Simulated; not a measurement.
# Zone-centre vibrations of BP

BP (space group F4̄3m, No. 216), a = 4.493 Å. Zone-centre modes computed with LDA by density-functional perturbation theory on 4 × 4 × 4 wavevectors. Each line is drawn with a width of 10 cm⁻¹, chosen for the plot; the lines are those of transverse modes, and the longitudinal ones of polar modes lie higher.

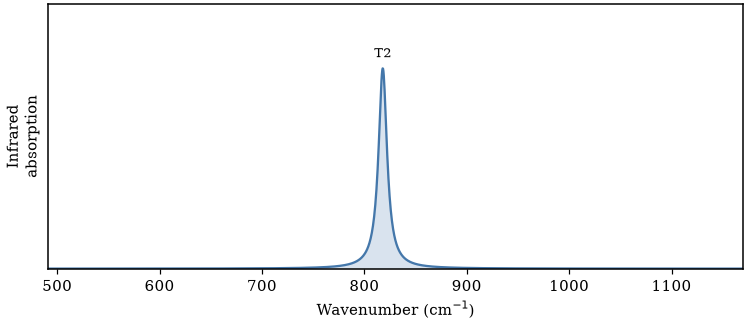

With two atoms in the primitive cell there are 3 optical modes. The two transverse ones lie at 818.0 cm⁻¹; the longitudinal one is lifted by its electric field. The vibrations raise the dielectric constant from 9.14 (electrons alone) to 9.30. By the Lyddane–Sachs–Teller relation the longitudinal partner of the single infrared mode then lies at 825 cm⁻¹.

Cost of the run (DFPT phonons, LDA, BP, 2 atoms, k-mesh 8×8×8, cutoff 1034 eV, q-mesh 4×4×4): 3.5 min of wall time on 2 threads of Arm Neoverse N1, shared host.
